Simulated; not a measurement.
## Geometry relaxation, with input and output: CaO

The run: geometry relaxation of CaO (P4/nmm, 16 atoms in the cell). Method and program: DFT PBEsol, scalar-relativistic, plane waves, PAW, no spin polarisation.

The structure derives from a Materials Project entry. It belongs to a series of runs on one base structure; here: 8 of 8 Sn sites taken by Ca, cell and atoms relaxed. Figures and captions count atoms from 1; the log counts them from 0 in places.

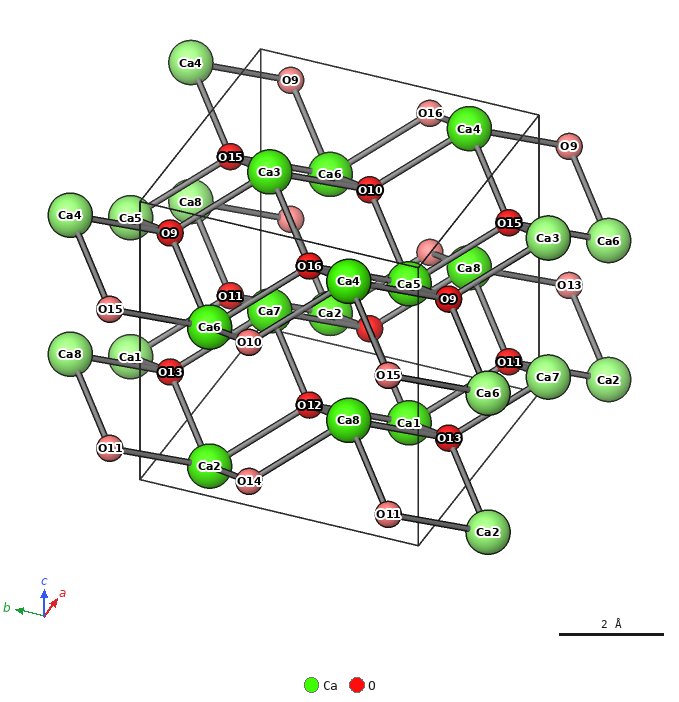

*The input geometry (ball-and-stick view of the cell of the calculation, seen at an oblique angle; neighbours outside the cell are drawn fainter; atoms are numbered from 1 in the order of the input). An atom can appear more than once, as a periodic image.*

Near neighbours in the periodic cell (some may lie outside the picture): Ca has 4 O at 2.27 Å; O has 4 Ca at 2.27 Å.

The input
```yaml
crystal:
  lattice:
    - [5.8703368777, 0.0, 0.0]
    - [0.0, -5.8703368777, 0.0]
    - [0.0, 0.0, -6.430582472]
  atoms:
    - { symbol: Ca, position: [0.5, 0.25, 0.1082169234] }
    - { symbol: Ca, position: [0.0, 0.75, 0.1082169234] }
    - { symbol: Ca, position: [0.5, 0.75, 0.8917830766] }
    - { symbol: Ca, position: [0.0, 0.25, 0.8917830766] }
    - { symbol: Ca, position: [0.5, 0.25, 0.6082169234] }
    - { symbol: Ca, position: [0.0, 0.75, 0.6082169234] }
    - { symbol: Ca, position: [0.5, 0.75, 0.3917830766] }
    - { symbol: Ca, position: [0.0, 0.25, 0.3917830766] }
    - { symbol: O, position: [0.25, 1.0, 0.75] }
    - { symbol: O, position: [0.75, 0.5, 0.75] }
    - { symbol: O, position: [0.75, 0.0, 0.25] }
    - { symbol: O, position: [0.25, 0.5, 0.25] }
    - { symbol: O, position: [0.25, 0.0, 0.25] }
    - { symbol: O, position: [0.75, 0.5, 0.25] }
    - { symbol: O, position: [0.75, 1.0, 0.75] }
    - { symbol: O, position: [0.25, 0.5, 0.75] }
basis:
  ecutwfc: 420
kpoints:
  mp_grid: { grid: [6, 6, 6] }
hamiltonian:
  xc: pbesol
scf:
  occupations: { method: gaussian, width: 0.1 }
output:
  forces: true
  stress: true
  eigenvalues: true
relax:
  adjacent_minimum: "off"
  f_tol: 0.015
  max_steps: 60
  cell: { stress_tol: 0.15 }
```

Launch command:
```bash
dft run input.yaml --threads 2 --pin off --max-ram 5120MiB --backend cpu --events-out ev --progress --plain --runs-dir out
```

Output
```
Engine: dft, x86_64-unknown-linux-gnu
Pseudopotentials: kind: paw
Pseudopotential: Ca, paw, valence charge 10, recommended cutoff 420 eV (normal), Ca.paw
Pseudopotential: O, paw, valence charge 6, recommended cutoff 420 eV (normal), O.paw
Functional definition: PBEsol
  exchange = pbesol_x
  correlation = pbesol_c
Crystal: 16 atoms, lattice volume = 221.603 Å³
Basis set: ecut = 420 eV, 4329 PW (Γ), exchange–correlation on 80×80×90 points (8 copies of the dense FFT grid, shifted against one another)
Bands: 80, of which v1, the nominal top of the filled ones, is band 64 counted from 1 (63 counted from 0)
Symmetry: 64 space group operations
Space group: P4/nmm (ITA 129), of the structure as read, at distance tolerance 6.1e-5 Å
k-points: 40 of 216
Non-local potential: Ca, projectors of the file, l = 0: 3, l = 1: 2, l = 2: 2
Non-local potential: O, projectors of the file, l = 0: 2, l = 1: 2, l = 2: 1
PAW form: soft (Blöchl's): semilocal exchange-correlation on the pseudo side does not see the compensation charge
PAW frozen core: Ca, regenerated for the run's functional, and the local potential with it (the file was generated under x = pbe(κ = 0.804, μ = 0.2195149727645171), c = pbe(β = 0.06672455060314922))
PAW frozen core: O, regenerated for the run's functional, and the local potential with it (the file was generated under x = pbe(κ = 0.804, μ = 0.2195149727645171), c = pbe(β = 0.06672455060314922))
PAW one-centre angular grid: Ca, 110 points (default); XC on 64 Gauss nodes
PAW one-centre angular grid: O, 110 points (default); XC on 64 Gauss nodes
Initial density: superposition of atomic densities (neutral atoms: chi_scale 0, normalization atom), corrected by the library's trained network
Initial wavefunctions: pseudopotential atomic-orbital guess
Functional: x = pbesol(κ = 0.804, μ = 0.12345679012345678), c = pbesol(β = 0.046)
SCF iter   1: F=—  HF=-18859.104662 eV  |F-HF|=—  |Δ(HF+E_count)|=         —  Δρ=1.41e-2  dr2=3.90e-1  ethr=1.77e-3  ⟨swp⟩=8.7  Hψ=14414  notcnv=0  defer=2
preconditioner: auto → Resta (q_TF=auto, 2.490 Å⁻¹)  ε∞=3.6  [insulator: Δε(μ)=3.076 eV  Ē_g=16.456 eV  σ=0.100 eV  W_gap=1.00  n_scr=64 (ndim 8)  ℏωp=26.4 eV  f_vac=0.000  D(μ)=0.00/eV (n_scr^D=0)  ε∞_Penn≈3.6]
SCF iter   2: F=—  HF=-18859.021257 eV  |F-HF|=—  |Δ(HF+E_count)|=   8.34e-2  Δρ=5.09e-3  dr2=3.77e-2  ethr=3.05e-4  ⟨swp⟩=2.0  Hψ=5164  notcnv=0  defer=351
SCF iter   3: F=—  HF=-18859.012592 eV  |F-HF|=—  |Δ(HF+E_count)|=   8.67e-3  Δρ=1.52e-3  dr2=3.73e-3  ethr=2.94e-5  ⟨swp⟩=2.0  Hψ=4044  notcnv=0  defer=351
SCF iter   4: F=—  HF=-18859.012070 eV  |F-HF|=—  |Δ(HF+E_count)|=   5.21e-4  Δρ=3.25e-4  dr2=1.50e-4  ethr=2.91e-6  ⟨swp⟩=3.0  Hψ=6359  notcnv=0  defer=351
SCF iter   5: F=—  HF=-18859.012106 eV  |F-HF|=—  |Δ(HF+E_count)|=   3.52e-5  Δρ=4.76e-5  dr2=5.25e-6  ethr=1.17e-7  ⟨swp⟩=2.5  Hψ=5374  notcnv=0  defer=351
SCF iter   6: F=—  HF=-18859.011350 eV  |F-HF|=—  |Δ(HF+E_count)|=   7.55e-4  Δρ=9.59e-6  dr2=1.32e-7  ethr=4.10e-9  ⟨swp⟩=2.0  Hψ=4060  notcnv=0  defer=351
SCF iter   7: F=-18859.011351 eV  HF=-18859.011351 eV  |F-HF|=4.15e-9  |Δ(HF+E_count)|=   3.52e-8  Δρ=2.61e-6  dr2=1.42e-8  ethr=7.81e-11  ⟨swp⟩=9.2  Hψ=12868  notcnv=0
SCF 1 converged in 7 iterations: F = -18859.011351 eV  dr2 = 1.42e-8
  greatest PAW one-centre occupation: 0.996 electrons in one spin orbital (limit 2), on the Ca atom at site 7 (counted from 0), in its partial waves of l = 0
relax step   1: F+E_penalty+E_count = -18859.01135051 eV  Δ(F+E_penalty+E_count) = +0.000e0 eV  max|allowed force component| = 5.387e-3 eV/Å  Δτ_max = 0.0000 Å  P = -0.013 GPa  Ω = 221.603 Å³  (7 SCF iters, dr2 threshold 1.00e-7 eV, accepted)
Initial density: handed on by an earlier stage of this run
Initial wavefunctions: pseudopotential atomic-orbital guess (no wavefunctions were taken with the density)
iter 1 solved again at ethr=2.66e-7 eV; its pass at ethr=3.10e-3 eV (dr2=3.40e-4 eV) is discarded
SCF iter   1: F=—  HF=-18859.012088 eV  |F-HF|=—  |Δ(HF+E_count)|=         —  Δρ=3.22e-6  dr2=1.90e-8  ethr=2.66e-7  ⟨swp⟩=3.4  Hψ=22423  notcnv=0
eigensolver tolerance schedule: the retry pair's looser diagonalisation over-reported the residual by 17922.60 of it (diagonalisation noise at an unbounded share of the residual, at the tolerance the schedule requests for it); recorded, not acted on — ethr = c·dr2/N_el stays at c = 1.0e-1
preconditioner: auto → Resta (q_TF=auto, 2.490 Å⁻¹)  ε∞=3.5  [insulator: Δε(μ)=3.251 eV  Ē_g=16.540 eV  σ=0.100 eV  W_gap=1.00  n_scr=64 (ndim 8)  ℏωp=26.4 eV  f_vac=0.000  D(μ)=0.00/eV (n_scr^D=0)  ε∞_Penn≈3.5]
SCF iter   2: F=—  HF=-18859.011351 eV  |F-HF|=—  |Δ(HF+E_count)|=   7.37e-4  Δρ=1.84e-6  dr2=8.27e-9  ethr=1.48e-11  ⟨swp⟩=3.2  Hψ=7405  notcnv=0
SCF iter   3: F=—  HF=-18859.011351 eV  |F-HF|=—  |Δ(HF+E_count)|=  4.66e-10  Δρ=9.42e-7  dr2=1.93e-9  ethr=6.46e-12  ⟨swp⟩=2.0  Hψ=4160  notcnv=0
SCF iter   4: F=-18859.011351 eV  HF=-18859.011351 eV  |F-HF|=6.18e-11  |Δ(HF+E_count)|=  6.95e-10  Δρ=3.45e-7  dr2=2.09e-10  ethr=1.13e-12  ⟨swp⟩=5.0  Hψ=9876  notcnv=0
the search or the solves at the SCF's close seem to have found levels that the self-consistency loop had missed (the run counts 2). By its estimate they hold under 1e-12 electrons; where the run keeps them, the occupations were computed again with them
SCF 2 converged in 4 iterations: F = -18859.011351 eV  dr2 = 2.09e-10
relax step   2: F+E_penalty+E_count = -18859.01135052 eV  Δ(F+E_penalty+E_count) = -5.395e-9 eV  max|allowed force component| = 5.347e-3 eV/Å  Δτ_max = 0.0000 Å  P = -0.012 GPa  Ω = 221.603 Å³  stress off target by 7.31e-2 GPa  SCF on the basis re-selected at this cell (its energy is not comparable with the rows above)  (4 SCF iters)
```

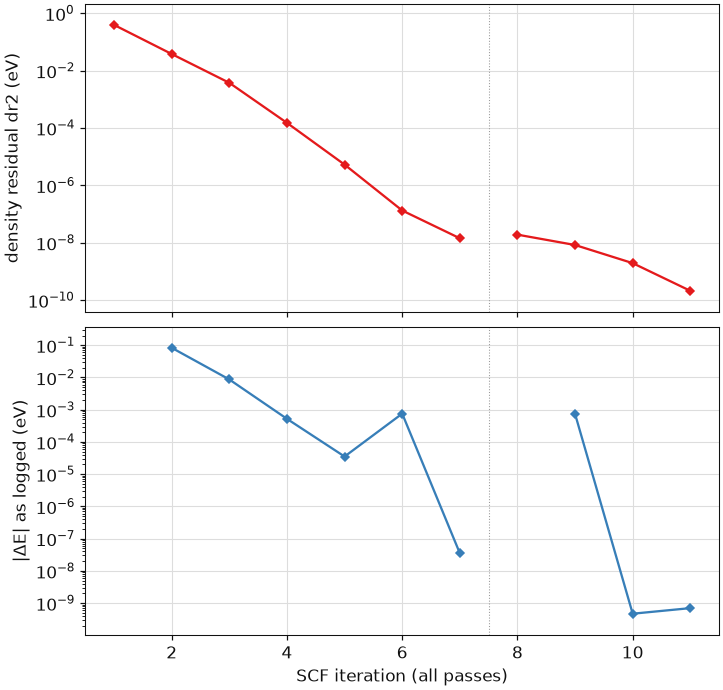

*Convergence of the self-consistent field: density residual dr2 and size of the energy change against the SCF iteration. The dotted lines part the SCF passes of the relaxation: geometry steps, rejected trials and re-solves on a re-selected basis.*

The passes take 7 and 4 iterations.

```
basis re-selected at this cell: Δ(F+E_penalty+E_count) = -5.395e-9 eV, ΔP = +0.000 GPa vs the last step (what re-selecting the basis moved, of the pressure what is left beyond the Pulay correction that the steps carried, after the strain that the cell walked since its last selection, with what the two solves' SCF thresholds leave and, on support functions, any second-order correction that the steps lacked; it is no measure of the basis error at this ecutwfc). This SCF's stress stands 7.31e-2 GPa from its target on what of the cell is left free (relax.cell.stress_tol is 1.50e-1 GPa) and its largest allowed force component is 5.35e-3 eV/Å (relax.f_tol is 1.50e-2 eV/Å): within both
SCF converged after 4 iterations
Free energy (F): -18859.011351 eV
Harris-Foulkes:  -18859.011351 eV  (|F-HF|=6.18e-11)
Internal energy: -18859.011351 eV  (E = F + TS)
E sigma→0 (E₀):  -18859.011351 eV
Fermi energy:    9.703608 eV
--- Per-component energies (eV) ---
  E_band       = -803.303906
  E_kinetic    = 3645.414259
  E_local      = -7235.103576  (includes V_loc(G=0)·N_el)
  E_nonlocal   = 904.114605
  E_hartree    = 2408.300062
  E_xc         = -1685.223841
  E_vxc        = -2131.741251  (∫ρ·V_xc dr)
  E_paw        = -7911.845191  (= ΣΔE_a)
  E_vpaw       = -802.607389  (= ΣTr[D̂ρ^β])
  E_aug_tail   = 0.019457  (compensation charges beyond the density's cutoff)
  E_ewald      = -8985.919783
  E_core_change = 1.232658  (= ΣΔE_core)
  E_smearing   = -0.000000  (= −TS)
  E_closure    = 0.000000  (closes the sum)
  Σ components = -18859.011351   (vs F -18859.011351, Δ=0.00e0)
--- Forces (eV/Å), atoms counted from 1 ---
  atom   1  Ca     0.00000000    -0.00000000     0.00534654
  atom   2  Ca    -0.00000000    -0.00000000     0.00534654
  atom   3  Ca     0.00000000     0.00000000    -0.00534654
  atom   4  Ca     0.00000000     0.00000000    -0.00534654
  atom   5  Ca    -0.00000000    -0.00000000     0.00534654
  atom   6  Ca     0.00000000    -0.00000000     0.00534654
  atom   7  Ca     0.00000000     0.00000000    -0.00534654
  atom   8  Ca     0.00000000    -0.00000000    -0.00534654
  atom   9  O      0.00000000     0.00000000     0.00000000
  atom  10  O     -0.00000000    -0.00000000     0.00000000
  atom  11  O     -0.00000000    -0.00000000    -0.00000000
  atom  12  O     -0.00000000     0.00000000    -0.00000000
  atom  13  O     -0.00000000    -0.00000000    -0.00000000
  atom  14  O     -0.00000000     0.00000000    -0.00000000
  atom  15  O     -0.00000000     0.00000000     0.00000000
  atom  16  O     -0.00000000     0.00000000     0.00000000
  max |Σ_I F_I| component: 2.17e-18 eV/Å
--- Stress (GPa, compression-positive) ---
        0.017948       0.000000       0.000000
        0.000000       0.017948      -0.000000
        0.000000       0.000000      -0.073084
  P = ⅓ Tr σ = -0.0124 GPa (-0.124 kbar)
--- Band table (eV; the first three rows and the last of 40) ---
  k-point 0: bands = ["-29.9362", "-29.8407", "-29.8407", "-29.8114", "-29.7836", "-29.7836", "-29.7756", "-29.7665", "-11.9764", "-11.9764", "-11.7623", "-11.4130", "-11.4130", "-11.3969", "-11.3969", "-11.3614", "-11.2779", "-11.2779", "-11.1597", "-11.0828", "-11.0828", "-10.9995", "-10.9995", "-10.8973", "-10.8973", "-10.8966", "-10.8966", "-10.7881", "-10.7580", "-10.7580", "-10.6993", "-10.6993", "-7.5318", "-7.2918", "-7.0620", "-6.9650", "-6.4857", "-6.4857", "-6.3757", "-6.3757", "4.9405", "4.9935", "4.9935", "5.8048", "5.8960", "5.8960", "5.9790", "5.9790", "6.3128", "6.3128", "6.3764", "6.3764", "6.6230", "7.3128", "7.3128", "7.5950", "7.5950", "7.6152", "7.6152", "7.6391", "7.8323", "7.8323", "7.9454", "7.9454", "11.3265", "12.5652", "12.5652", "12.5741", "13.0302", "13.2518", "13.2518", "13.5027", "13.5027", "13.7866", "13.7866", "14.2110", "14.3848", "14.3848", "14.3986", "14.6652"]
  k-point 1: bands = ["-29.9297", "-29.8369", "-29.8369", "-29.8255", "-29.7874", "-29.7874", "-29.7693", "-29.7654", "-11.9504", "-11.9504", "-11.7239", "-11.4735", "-11.4735", "-11.3798", "-11.3798", "-11.3268", "-11.2650", "-11.2650", "-11.2017", "-11.0372", "-11.0372", "-11.0195", "-11.0195", "-10.9327", "-10.9327", "-10.8690", "-10.8690", "-10.8320", "-10.7617", "-10.7617", "-10.7123", "-10.7123", "-7.4896", "-7.2770", "-7.0781", "-7.0000", "-6.4779", "-6.4779", "-6.3827", "-6.3827", "5.0371", "5.0582", "5.0582", "5.9067", "5.9102", "5.9102", "5.9279", "5.9279", "6.3439", "6.3439", "6.3937", "6.3937", "6.4863", "7.3309", "7.3309", "7.4846", "7.5748", "7.5748", "7.6382", "7.6382", "7.7004", "7.7004", "7.9243", "7.9243", "11.5534", "12.6414", "12.6716", "12.6716", "13.1611", "13.2840", "13.2840", "13.5677", "13.5677", "13.7953", "13.7953", "14.0749", "14.4070", "14.4208", "14.4208", "14.7613"]
  k-point 2: bands = ["-29.9112", "-29.8536", "-29.8265", "-29.8265", "-29.7980", "-29.7980", "-29.7628", "-29.7626", "-11.8752", "-11.8752", "-11.6174", "-11.6167", "-11.6167", "-11.3156", "-11.2881", "-11.2881", "-11.2304", "-11.2280", "-11.2280", "-11.1044", "-11.1044", "-11.0301", "-11.0301", "-10.9466", "-10.9124", "-10.9124", "-10.8275", "-10.8275", "-10.7734", "-10.7734", "-10.7520", "-10.7520", "-7.3783", "-7.2363", "-7.1214", "-7.0972", "-6.4570", "-6.4570", "-6.4020", "-6.4020", "5.2348", "5.2348", "5.3093", "5.7256", "5.7256", "6.0145", "6.0145", "6.1376", "6.1957", "6.2549", "6.2549", "6.6268", "6.6268", "7.0952", "7.3706", "7.3706", "7.3803", "7.3803", "7.5214", "7.5214", "7.7005", "7.7005", "7.8657", "7.8657", "12.1961", "12.8406", "12.9430", "12.9430", "13.3213", "13.3213", "13.5777", "13.5888", "13.6969", "13.6969", "13.8080", "13.8080", "14.3598", "14.5263", "14.5263", "14.8806"]
  k-point 39: bands = ["-29.8177", "-29.8177", "-29.8177", "-29.8177", "-29.8177", "-29.8177", "-29.8177", "-29.8177", "-11.5644", "-11.5644", "-11.5644", "-11.5644", "-11.5644", "-11.5644", "-11.5644", "-11.5644", "-10.9795", "-10.9795", "-10.9795", "-10.9795", "-10.9795", "-10.9795", "-10.9795", "-10.9795", "-10.9718", "-10.9718", "-10.9718", "-10.9718", "-10.9718", "-10.9718", "-10.9718", "-10.9718", "-6.8004", "-6.8004", "-6.8004", "-6.8004", "-6.8004", "-6.8004", "-6.8004", "-6.8004", "6.3702", "6.3702", "6.3702", "6.3702", "6.3702", "6.3702", "6.3702", "6.3702", "6.6679", "6.6679", "6.6679", "6.6679", "6.6679", "6.6679", "6.6679", "6.6679", "6.7177", "6.7177", "6.7177", "6.7177", "6.7177", "6.7177", "6.7177", "6.7177", "13.6319", "13.6319", "13.6319", "13.6319", "13.6319", "13.6319", "13.6319", "13.6319", "14.1425", "14.1425", "14.1425", "14.1425", "14.1425", "14.1425", "14.1425", "14.1425"]
--- Relaxed structure (1 steps of the walk, 1 accepted, 1 SCFs on fresh bases) ---
  F+E_penalty+E_count = -18859.01135052 eV   max|allowed force component| = 5.347e-3 eV/Å   (the final SCF, on the basis selected at the relaxed cell)
  cell:  # Å, volume = 221.6034 Å³
    - [5.8703368777, 0.0, 0.0]
    - [0.0, -5.8703368777, 0.0]
    - [0.0, 0.0, -6.430582472]
  atoms:
    - { symbol: Ca, position: [0.5, 0.25, 0.1082169234] }
    - { symbol: Ca, position: [0.0, 0.7500000000000001, 0.1082169234] }
    - { symbol: Ca, position: [0.5, 0.7500000000000001, 0.8917830765999999] }
    - { symbol: Ca, position: [0.0, 0.25, 0.8917830765999999] }
    - { symbol: Ca, position: [0.5, 0.25, 0.6082169234] }
    - { symbol: Ca, position: [0.0, 0.7500000000000001, 0.6082169234] }
    - { symbol: Ca, position: [0.5, 0.7500000000000001, 0.3917830766] }
    - { symbol: Ca, position: [0.0, 0.25, 0.3917830766] }
    - { symbol: O, position: [0.25, 1.0, 0.75] }
    - { symbol: O, position: [0.7500000000000001, 0.5, 0.75] }
    - { symbol: O, position: [0.7500000000000001, 0.0, 0.25] }
    - { symbol: O, position: [0.25, 0.5, 0.25] }
    - { symbol: O, position: [0.25, 0.0, 0.25] }
    - { symbol: O, position: [0.7500000000000001, 0.5, 0.25] }
    - { symbol: O, position: [0.7500000000000001, 1.0, 0.75] }
    - { symbol: O, position: [0.25, 0.5, 0.75] }
```

Trajectory as extended XYZ (Å, eV, eV/Å), 2 frames, from step=1 to step=2
```
16
Lattice="5.8703 0.0000 0.0000 0.0000 -5.8703 0.0000 0.0000 0.0000 -6.4306" Properties=species:S:1:pos:R:3:forces:R:3 step=1 energy=-18859.01135 pressure_GPa=-0.01
Ca    2.9352   -1.4676   -0.6959    0.0000   0.0000   0.0054
Ca    0.0000   -4.4028   -0.6959    0.0000   0.0000   0.0054
Ca    2.9352   -4.4028   -5.7347    0.0000   0.0000  -0.0054
Ca    0.0000   -1.4676   -5.7347    0.0000   0.0000  -0.0054
Ca    2.9352   -1.4676   -3.9112    0.0000   0.0000   0.0054
Ca    0.0000   -4.4028   -3.9112    0.0000   0.0000   0.0054
Ca    2.9352   -4.4028   -2.5194    0.0000   0.0000  -0.0054
Ca    0.0000   -1.4676   -2.5194    0.0000   0.0000  -0.0054
O     1.4676   -5.8703   -4.8229    0.0000   0.0000   0.0000
O     4.4028   -2.9352   -4.8229    0.0000   0.0000   0.0000
O     4.4028    0.0000   -1.6076    0.0000   0.0000   0.0000
O     1.4676   -2.9352   -1.6076    0.0000   0.0000   0.0000
O     1.4676    0.0000   -1.6076    0.0000   0.0000   0.0000
O     4.4028   -2.9352   -1.6076    0.0000   0.0000   0.0000
O     4.4028   -5.8703   -4.8229    0.0000   0.0000   0.0000
O     1.4676   -2.9352   -4.8229    0.0000   0.0000   0.0000
16
Lattice="5.8703 0.0000 0.0000 0.0000 -5.8703 0.0000 0.0000 0.0000 -6.4306" Properties=species:S:1:pos:R:3:forces:R:3 step=2 energy=-18859.01135 pressure_GPa=-0.01
Ca    2.9352   -1.4676   -0.6959    0.0000   0.0000   0.0053
Ca    0.0000   -4.4028   -0.6959    0.0000   0.0000   0.0053
Ca    2.9352   -4.4028   -5.7347    0.0000   0.0000  -0.0053
Ca    0.0000   -1.4676   -5.7347    0.0000   0.0000  -0.0053
Ca    2.9352   -1.4676   -3.9112    0.0000   0.0000   0.0053
Ca    0.0000   -4.4028   -3.9112    0.0000   0.0000   0.0053
Ca    2.9352   -4.4028   -2.5194    0.0000   0.0000  -0.0053
Ca    0.0000   -1.4676   -2.5194    0.0000   0.0000  -0.0053
O     1.4676   -5.8703   -4.8229    0.0000   0.0000   0.0000
O     4.4028   -2.9352   -4.8229    0.0000   0.0000   0.0000
O     4.4028    0.0000   -1.6076    0.0000   0.0000   0.0000
O     1.4676   -2.9352   -1.6076    0.0000   0.0000   0.0000
O     1.4676    0.0000   -1.6076    0.0000   0.0000   0.0000
O     4.4028   -2.9352   -1.6076    0.0000   0.0000   0.0000
O     4.4028   -5.8703   -4.8229    0.0000   0.0000   0.0000
O     1.4676   -2.9352   -4.8229    0.0000   0.0000   0.0000
```

Key numbers

```tsv
quantity	value
outcome	converged
space group (tolerance 0.01 Å)	P4/nmm (129)
electrons treated	128
free energy	−18859.0114 eV
Fermi energy	9.704 eV
gap on the k-point mesh	3.25 eV
pressure	−0.01 GPa
final volume	221.60 Å³
largest force (length of the vector) at the end	0.005 eV/Å
final cell	a = 5.870 Å, b = 5.870 Å, c = 6.431 Å, α = 90.00°, β = 90.00°, γ = 90.00°
hardware	2 threads of Intel Xeon @ 2.90GHz (Ice Lake), 32 GiB of memory available, shared host
wall time	28 s (CPU time 56 s)
peak memory	0.89 GiB
```
